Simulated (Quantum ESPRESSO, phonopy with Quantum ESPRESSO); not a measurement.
# BeS (F-43m): linear response and finite displacements, part 3 of 4

Aim: phonons of BeS (F-43m) by perturbation theory and by displaced supercells.

Quantum ESPRESSO 7.5; DFT PBE, scalar-relativistic, plane waves, GBRV ultrasoft pseudopotentials.

So far, highest frequency (cm⁻¹): step 7 (interpolated phonon bands) 658. The relaxed cell has a = 4.877 Å (conventional setting).

The database entry behind the starting cell differs from later determinations by our own check (0.1 to 0.3 % short, probably kX units), so it need not match the best structure at ambient conditions.

## (8) Sums over the zone

Sums over the zone need many more wavevectors than were solved, so the interpolation is sampled on a dense mesh.

Contents of matdyn.in:

```
 &input
    asr='simple',
    flfrc='x.fc',
    dos=.true.,
    fldos='x.dos',
    nk1=16,
    nk2=16,
    nk3=16,
    deltaE=1.0,
 /
```

Command:

```
> matdyn.x -in matdyn.in > matdyn.out
```

What it wrote:

```text
[banner, memory and clock lines left out]
Program MATDYN v.7.5

 mass for atomic type   1 not given; uses mass from file x.fc
 mass for atomic type   2 not given; uses mass from file x.fc
```

Wall time 5 s (1 thread of Arm Neoverse V2, shared host).

Read from the output:

```
share of modes beyond 3i cm⁻¹ on the dense interpolated mesh : 0
zero-point energy per atom                                   : 74.4 meV
heat capacity at 300 K                                       : 18.16 J/(mol atoms K)
vibrational entropy at 300 K                                 : 15.53 J/(mol atoms K)
```

The phonon density of states has structure finer than the step of the table below, so its rows give means over 25 cm⁻¹, whole bins alone (the curve runs from 0 to 656 cm⁻¹). Peaks (cm⁻¹: height): total 232.0: 0.0170, 340.0: 0.0303, 544.0: 0.0659, 600.0: 0.0172; Be 544.0: 0.0540, 600.0: 0.0165; S 232.0: 0.0140, 340.0: 0.0295, 544.0: 0.0119.

Tetrahedra. Table of phonon density of states by wavenumber; means over each step; values in 1/cm⁻¹/cell:

```csv
wavenumber (cm⁻¹),total,Be,S
25,8.4e-5,1.7e-5,6.8e-5
50,4.9e-4,1.1e-4,3.9e-4
75,0.00130,2.8e-4,0.00102
100,0.00253,5.4e-4,0.00199
125,0.00448,9.4e-4,0.00355
150,0.00809,0.00164,0.00645
175,0.0146,0.00288,0.0118
200,0.0160,0.00303,0.0130
225,0.0164,0.00292,0.0134
250,0.0116,0.00177,0.00986
275,0.0111,0.00146,0.00966
300,0.00489,5.2e-4,0.00437
325,0.0108,6.1e-4,0.0102
350,0.0168,3.9e-4,0.0164
375,6.3e-4,5.7e-6,6.2e-4
400,0,0,0
425,0,0,0
450,0,0,0
475,0,0,0
500,0.00719,0.00576,0.00144
525,0.0330,0.0268,0.00621
550,0.0396,0.0330,0.00657
575,0.00313,0.00292,2.1e-4
600,0.0162,0.0155,7.8e-4
625,0.0127,0.0117,9.5e-4
```

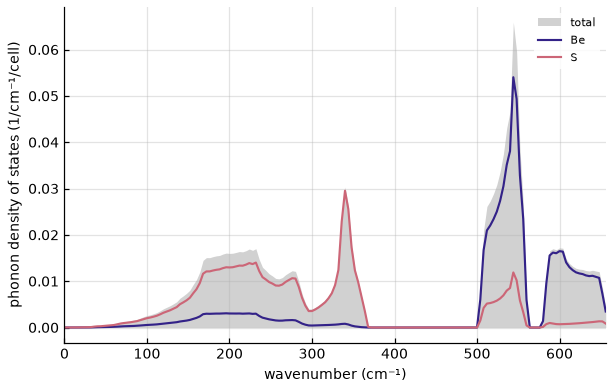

Phonon density of states against wavenumber.

Harmonic thermodynamic functions per atom, summed over the density of states scaled to three modes an atom; melting is ignored. Thermodynamic functions:

```csv
T (K),F_vib (meV/atom),S (J/mol-atom/K),C_V (J/mol-atom/K)
0,74.4,0,0
50,74.35,0.413,1.313
100,73.63,2.619,5.658
200,67.65,9.086,13.46
300,54.83,15.53,18.16
400,35.76,21.13,20.64
500,11.31,25.9,22.02
600,-17.7,30,22.85
700,-50.68,33.56,23.37
800,-87.12,36.7,23.72
900,-126.6,39.52,23.97
1000,-168.9,42.05,24.15
```

At 300 K the heat capacity has reached 73 % of the Dulong-Petit value.

## (9) Zone-centre analysis

A rigid shift of the crystal must cost nothing, but grids and finite bases break this; the acoustic sum rule is imposed before the matrix is diagonalised again. With Born charges the intensities follow, and the static dielectric tensor.

Contents of dynmat.in:

```
 &input
    fildyn='x.dyn1',
    asr='simple',
    lperm=.true.,
 /
```

Command:

```
> dynmat.x -in dynmat.in > dynmat.out
```

What it wrote:

```text
[banner, memory and clock lines left out]
Program DYNMAT v.7.5

     Reading Dynamical Matrix from file x.dyn1
     ...Force constants read
     ...epsilon and Z* read
     A direction for q was not specified:TO-LO splitting will be absent

     Polarizability (A^3 units)
     multiply by 0.412677 for Clausius-Mossotti correction
         9.853730   -0.000000    0.000000
        -0.000000    9.853730    0.000000
        -0.000000   -0.000000    9.853730

     IR activities are in (D/A)^2/amu units

# mode   [cm-1]    [THz]      IR
    1     -0.00   -0.0000    0.0000
    2     -0.00   -0.0000    0.0000
    3     -0.00   -0.0000    0.0000
    4    558.80   16.7525    8.6762
    5    558.80   16.7525    8.6762
    6    558.80   16.7525    8.6762

Electronic dielectric permittivity tensor (relative, adimensional)
         5.269600   -0.000000    0.000000
        -0.000000    5.269600    0.000000
        -0.000000   -0.000000    5.269600

 ... with zone-center polar mode contributions
         7.312954   -0.000000    0.000000
        -0.000000    7.312954    0.000000
         0.000000    0.000000    7.312954
```

Wall time 0.48 s (1 thread).

This step gave:

- highest optical zone-centre mode (no LO-TO term): 558.8 cm⁻¹
- lowest optical zone-centre mode: 558.8 cm⁻¹
- mean static dielectric constant: 7.313

Zone-centre frequencies as printed; negative means imaginary. Modes:

```csv
mode,frequency (cm⁻¹)
1,0
2,0
3,0
4,558.8
5,558.8
6,558.8
```

Degenerate modes summed, no LO-TO term. Lines of the infrared spectrum (strongest = 100):

```csv
position (cm⁻¹),lines merged,label,"IR intensity, relative"
559,3,T2,100
```

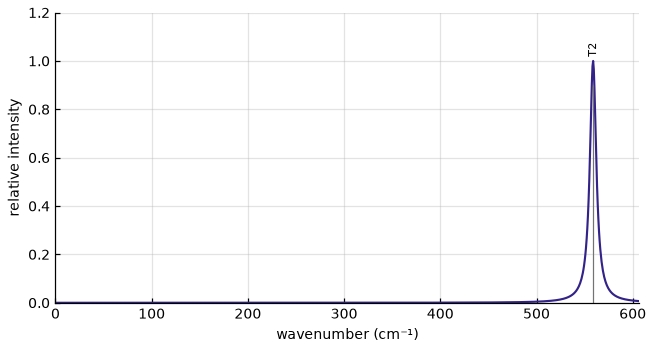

The infrared spectrum, broadened with Lorentzians of width 8 cm⁻¹; bars mark the lines.

Static dielectric tensor (ions relaxed, fixed cell):

```
7.31 0.00 0.00
0.00 7.31 0.00
0.00 0.00 7.31
```

The rule also moves an optical mode by 1.1 cm⁻¹.

## (10) Sum rules set otherwise (asr crystal)

The rule can be imposed in more than one way; the choices should agree where the raw error is small.

Contents of dynmat.in:

```
 &input
    fildyn='x.dyn1',
    asr='crystal',
    lperm=.true.,
 /
```

Command:

```
> dynmat.x -in dynmat.in > dynmat.out
```

What it wrote:

```text
[banner, memory and clock lines left out]
Program DYNMAT v.7.5

     Reading Dynamical Matrix from file x.dyn1
     ...Force constants read
     ...epsilon and Z* read
     Acoustic Sum Rule: || Z*(ASR) - Z*(orig)|| =    3.020612E-03
     Acoustic Sum Rule: ||dyn(ASR) - dyn(orig)||=    1.525327E-03
     A direction for q was not specified:TO-LO splitting will be absent

     Polarizability (A^3 units)
     multiply by 0.412677 for Clausius-Mossotti correction
         9.853730   -0.000000    0.000000
        -0.000000    9.853730    0.000000
        -0.000000   -0.000000    9.853730

     IR activities are in (D/A)^2/amu units

# mode   [cm-1]    [THz]      IR
    1      0.00    0.0000    0.0000
    2      0.00    0.0000    0.0000
    3      0.00    0.0000    0.0000
    4    558.35   16.7390    8.6762
    5    558.35   16.7390    8.6762
    6    558.35   16.7390    8.6762

Electronic dielectric permittivity tensor (relative, adimensional)
         5.269600   -0.000000    0.000000
        -0.000000    5.269600    0.000000
        -0.000000   -0.000000    5.269600

 ... with zone-center polar mode contributions
         7.316259    0.000000    0.000000
         0.000000    7.316259    0.000000
         0.000000    0.000000    7.316259
```

Elapsed: 0.47 s, on 1 thread.

Numbers from this step:

| Quantity | Value |
| --- | --- |
| highest optical zone-centre mode (no LO-TO term) | 558.4 cm⁻¹ |
| lowest optical zone-centre mode | 558.4 cm⁻¹ |
| mean static dielectric constant | 7.316 |

Zone-centre frequencies as printed; negative means imaginary. Modes:

```csv
mode,frequency (cm⁻¹)
1,0
2,0
3,0
4,558.4
5,558.4
6,558.4
```

Against the first rule no mode moves by more than 0.5 cm⁻¹.

## (11) Sum rules set otherwise (asr no)

Without the rule the raw error of the acoustic modes shows.

Contents of dynmat.in:

```
 &input
    fildyn='x.dyn1',
    asr='no',
    lperm=.true.,
 /
```

Command:

```
> dynmat.x -in dynmat.in > dynmat.out
```

What it wrote:

```text
[banners, grids, parts of the stress and lines that vanish by symmetry left out]
[banner, memory and clock lines left out]
Program DYNMAT v.7.5

     Reading Dynamical Matrix from file x.dyn1
     ...Force constants read
     ...epsilon and Z* read
     A direction for q was not specified:TO-LO splitting will be absent

     Polarizability (A^3 units)
     multiply by 0.412677 for Clausius-Mossotti correction
         9.853730   -0.000000    0.000000
        -0.000000    9.853730    0.000000
[...]
IR activities are in (D/A)^2/amu units

# mode   [cm-1]    [THz]      IR
    1    -18.62   -0.5582    0.0001
    2    -18.62   -0.5582    0.0001
    3    -18.62   -0.5582    0.0001
    4    557.74   16.7208    8.6836
    5    557.74   16.7208    8.6836
    6    557.74   16.7208    8.6836

Electronic dielectric permittivity tensor (relative, adimensional)
[...]
... with zone-center polar mode contributions
[...]
0.000000    7.322451    0.000000
         0.000000    0.000000    7.322451
```

Run time: 0.47 s. Hardware: 1 thread.

Read from the output:

* highest optical zone-centre mode (no LO-TO term): 557.7 cm⁻¹
* lowest optical zone-centre mode: 557.7 cm⁻¹
* mean static dielectric constant: 7.322

Zone-centre frequencies as printed; negative means imaginary. Modes:

```csv
mode,frequency (cm⁻¹)
1,-18.62
2,-18.62
3,-18.62
4,557.7
5,557.7
6,557.7
```

Against the first rule no mode moves by more than 18.7 cm⁻¹.

## (12) The LO-TO splitting (1 0 0)

A longitudinal polar mode sets up a macroscopic field that stiffens it; the term hangs on the direction from which q goes to zero.

Contents of dynmat.in:

```
 &input
    fildyn='x.dyn1',
    asr='simple',
    q(1)=1.0,
    q(2)=0.0,
    q(3)=0.0,
 /
```

Command:

```
> dynmat.x -in dynmat.in > dynmat.out
```

What it wrote:

```text
[banner, memory and clock lines left out]
Program DYNMAT v.7.5

     Reading Dynamical Matrix from file x.dyn1
     ...Force constants read
     ...epsilon and Z* read

     Polarizability (A^3 units)
     multiply by 0.412677 for Clausius-Mossotti correction
         9.853730   -0.000000    0.000000
        -0.000000    9.853730    0.000000
        -0.000000   -0.000000    9.853730

     IR activities are in (D/A)^2/amu units

# mode   [cm-1]    [THz]      IR
    1     -0.00   -0.0000    0.0000
    2     -0.00   -0.0000    0.0000
    3     -0.00   -0.0000    0.0000
    4    558.80   16.7525    8.6762
    5    558.80   16.7525    8.6762
    6    658.29   19.7350    8.6762
```

The job ended after 0.47 s (1 thread).

Numbers from this step:

| Item | Value |
| --- | --- |
| highest mode moved by the LO-TO term | 658.3 cm⁻¹ |

Zone-centre frequencies as printed; negative means imaginary. Modes:

```csv
mode,frequency (cm⁻¹)
1,0
2,0
3,0
4,558.8
5,558.8
6,658.3
```

The field moves one mode, from 559 to 658 cm⁻¹; the others stay.

## (13) The dispersion under another sum rule (asr no)

The sum rule corrects the force constants themselves, so it can shift branches at any wavevector, low ones most.

Contents of matdyn.in:

```
 &input
    asr='no',
    flfrc='x.fc',
    flfrq='x.freq',
    flvec='x.modes',
    q_in_band_form=.true.,
    q_in_cryst_coord=.true.,
 /
8
  0.0000000   0.0000000   0.0000000   8  ! GAMMA
  0.0000000   0.5000000   0.5000000   8  ! X
  0.0000000   0.6250000   0.3750000   1  ! U
 -0.3750000   0.3750000  -0.0000000   8  ! K
  0.0000000   0.0000000   0.0000000   8  ! GAMMA
  0.0000000   0.5000000  -0.0000000   8  ! L
 -0.2500000   0.5000000   0.2500000   8  ! W
  0.0000000   0.5000000   0.5000000   1  ! X
```

Command:

```
> matdyn.x -in matdyn.in > matdyn.out
```

What it wrote:

```text
[banner, memory and clock lines left out]
Program MATDYN v.7.5

 mass for atomic type   1 not given; uses mass from file x.fc
 mass for atomic type   2 not given; uses mass from file x.fc
```

Wall time 0.48 s (1 thread).

This step gave:

- lowest frequency on the path: -18.62 cm⁻¹

Matdyn.x, sum rule no. The phonon branches at the labelled points (cm⁻¹):

```csv
point,branch 1,branch 2,branch 3,branch 4,branch 5,branch 6
Γ,-19,-19,-19,558,558,657
X,233,233,368,500,500,649
U,216,290,343,513,527,609
jump to K,216,290,343,513,527,609
Γ,-19,-19,-19,558,558,657
L,164,164,367,537,537,603
W,264,268,336,506,560,581
X,233,233,368,500,500,649
```

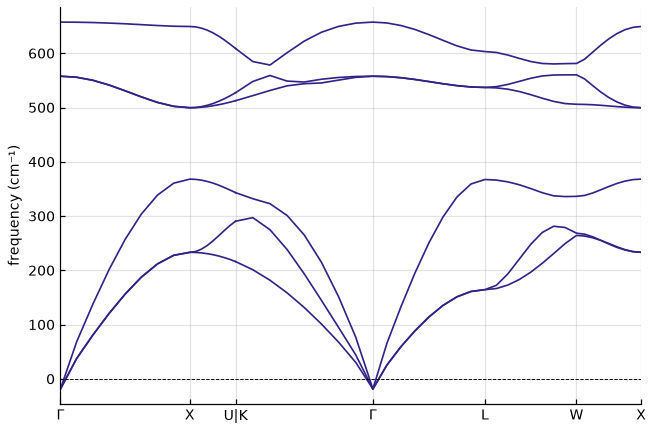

Phonon branches along the path.

At the labelled points the branches move by no more than 18.7 cm⁻¹.

## (14) Forces on displaced supercells

Forces on all atoms of a supercell with one atom moved give a row of the force constants; symmetry keeps the number of cells small.

phonopy's generate_displacements, with the cell and distance of the script printed below, gave the displaced supercells; each was written as a pw.x input.

Contents of disp-001.in:

```
 &control
    calculation='scf',
    prefix='x',
    outdir='./tmp',
    pseudo_dir='./pseudo',
    tprnfor=.true.,
 /
 &system
    ibrav=0,
    nat=16,
    ntyp=2,
    ecutwfc=45.0,
    ecutrho=270.0,
    occupations='fixed',
    nbnd=42,
 /
 &electrons
    conv_thr=1.0d-10,
    mixing_beta=0.7,
    electron_maxstep=100,
 /
ATOMIC_SPECIES
 Be      9.0122  Be.upf
 S      32.0600  S.upf
CELL_PARAMETERS angstrom
    -4.877093776    0.000000000    4.877093776
     0.000000000    4.877093776    4.877093776
    -4.877093776    4.877093776    0.000000000
ATOMIC_POSITIONS crystal
 Be     0.002899705   0.000000000   0.000000000
 Be     0.500000000   0.000000000   0.000000000
 Be     0.000000000   0.500000000   0.000000000
 Be     0.500000000   0.500000000   0.000000000
 Be     0.000000000   0.000000000   0.500000000
 Be     0.500000000   0.000000000   0.500000000
 Be     0.000000000   0.500000000   0.500000000
 Be     0.500000000   0.500000000   0.500000000
 S      0.125000000   0.125000000   0.125000000
 S      0.625000000   0.125000000   0.125000000
 S      0.125000000   0.625000000   0.125000000
 S      0.625000000   0.625000000   0.125000000
 S      0.125000000   0.125000000   0.625000000
 S      0.625000000   0.125000000   0.625000000
 S      0.125000000   0.625000000   0.625000000
 S      0.625000000   0.625000000   0.625000000
K_POINTS automatic
 4 4 4 0 0 0
```

Command:

```
> OMP_NUM_THREADS=1 pw.x -in disp-001.in > disp-001.out
```

What it wrote:

```text
[banners, grids, parts of the stress and lines that vanish by symmetry left out]
[banner, memory and clock lines left out]
Program PWSCF v.7.5

[...]
kinetic-energy cutoff     =      45.0000  Ry
     charge density cutoff     =     270.0000  Ry
     scf convergence threshold =      1.0E-10
[...]
Exchange-correlation=  SLA  PW   PBX  PBC
                           (   1   4   3   4   0   0   0)
[...]
2 Sym. Ops. (no inversion) found
[...]
number of k points=    24
[...]
End of self-consistent calculation
[...]
highest occupied, lowest unoccupied level (ev):     5.3236    8.4491
!    total energy              =    -420.01634677 Ry
[...]
convergence has been achieved in  13 iterations
[...]
atom    1 type  1   force =     0.00502392   -0.00021720   -0.00502392
     atom    2 type  1   force =    -0.00079239    0.00000406    0.00079239
     atom    3 type  1   force =     0.00055295    0.00038462    0.00041033
     atom    4 type  1   force =    -0.00040439   -0.00038537   -0.00055449
     atom    5 type  1   force =    -0.00041033    0.00038462   -0.00055295
     atom    6 type  1   force =     0.00055449   -0.00038537    0.00040439
     atom    7 type  1   force =    -0.00002233   -0.00000323    0.00002233
     atom    8 type  1   force =    -0.00006678    0.00000178    0.00006678
     atom    9 type  2   force =    -0.00186268    0.00141961    0.00186268
     atom   10 type  2   force =    -0.00171013   -0.00123812    0.00171013
     atom   11 type  2   force =    -0.00044863    0.00001720    0.00046926
     atom   12 type  2   force =     0.00002017   -0.00000022   -0.00002171
     atom   13 type  2   force =    -0.00046926    0.00001720    0.00044863
     atom   14 type  2   force =     0.00002171   -0.00000022   -0.00002017
     atom   15 type  2   force =     0.00000693   -0.00001379   -0.00000693
     atom   16 type  2   force =     0.00000676    0.00001442   -0.00000676
     Total force =     0.008453     Total SCF correction =     0.000002

     XML data file, charge density, pseudopotentials, collected wavefunctions
```

Elapsed: 5.6 min, on 1 thread.

Numbers from this step:

```
gap on the k-mesh : 3.125 eV
```

## (15) Forces on displaced supercells

disp-002.in, as its differences from disp-001.in of step 14:

```diff
@@ -29,3 +29,3 @@
 ATOMIC_POSITIONS crystal
- Be     0.002899705   0.000000000   0.000000000
+ Be     0.000000000   0.000000000   0.000000000
  Be     0.500000000   0.000000000   0.000000000
@@ -37,3 +37,3 @@
  Be     0.500000000   0.500000000   0.500000000
- S      0.125000000   0.125000000   0.125000000
+ S      0.127899705   0.125000000   0.125000000
  S      0.625000000   0.125000000   0.125000000
```

Command:

```
> OMP_NUM_THREADS=1 pw.x -in disp-002.in > disp-002.out
```

What it wrote:

```text
[banners, grids, parts of the stress and lines that vanish by symmetry left out]
[banner, memory and clock lines left out]
Program PWSCF v.7.5

[...]
kinetic-energy cutoff     =      45.0000  Ry
     charge density cutoff     =     270.0000  Ry
     scf convergence threshold =      1.0E-10
[...]
Exchange-correlation=  SLA  PW   PBX  PBC
                           (   1   4   3   4   0   0   0)
[...]
2 Sym. Ops. (no inversion) found
[...]
number of k points=    24
[...]
End of self-consistent calculation
[...]
highest occupied, lowest unoccupied level (ev):     5.3234    8.4642
!    total energy              =    -420.01631150 Ry
[...]
convergence has been achieved in  13 iterations
[...]
atom    1 type  1   force =    -0.00171371    0.00123930    0.00171371
     atom    2 type  1   force =    -0.00186146   -0.00141844    0.00186146
     atom    3 type  1   force =    -0.00046500   -0.00001365    0.00045499
     atom    4 type  1   force =     0.00001960   -0.00000072   -0.00001971
     atom    5 type  1   force =    -0.00045499   -0.00001365    0.00046500
     atom    6 type  1   force =     0.00001971   -0.00000072   -0.00001960
     atom    7 type  1   force =     0.00000580   -0.00001350   -0.00000580
     atom    8 type  1   force =     0.00000546    0.00001451   -0.00000546
     atom    9 type  2   force =     0.00633871    0.00019759   -0.00633871
     atom   10 type  2   force =    -0.00115479   -0.00000369    0.00115479
     atom   11 type  2   force =     0.00014139    0.00061452    0.00054438
     atom   12 type  2   force =    -0.00054174   -0.00060823   -0.00014028
     atom   13 type  2   force =    -0.00054438    0.00061452   -0.00014139
     atom   14 type  2   force =     0.00014028   -0.00060823    0.00054174
     atom   15 type  2   force =     0.00006831    0.00000041   -0.00006831
     atom   16 type  2   force =    -0.00000318   -0.00000004    0.00000318
     Total force =     0.010150     Total SCF correction =     0.000003

     XML data file, charge density, pseudopotentials, collected wavefunctions
```

Run time: 5.5 min. Hardware: 1 thread.

Read from the output:

| Item | Value |
| --- | --- |
| gap on the k-mesh | 3.141 eV |

(Part 3 of 4 ends here.)

[Host names and launcher messages were left out of these logs when they were recorded.]

[Logs are printed without paths, hosts, clocks, repeated set-up lines and the standing remarks that a program may print on its own settings, such as how far it seeks lower states.]

[Hosts, paths, dates, database ids (printed as entryN), source tags and the programs' standing remarks are cut or masked in the printed files.]
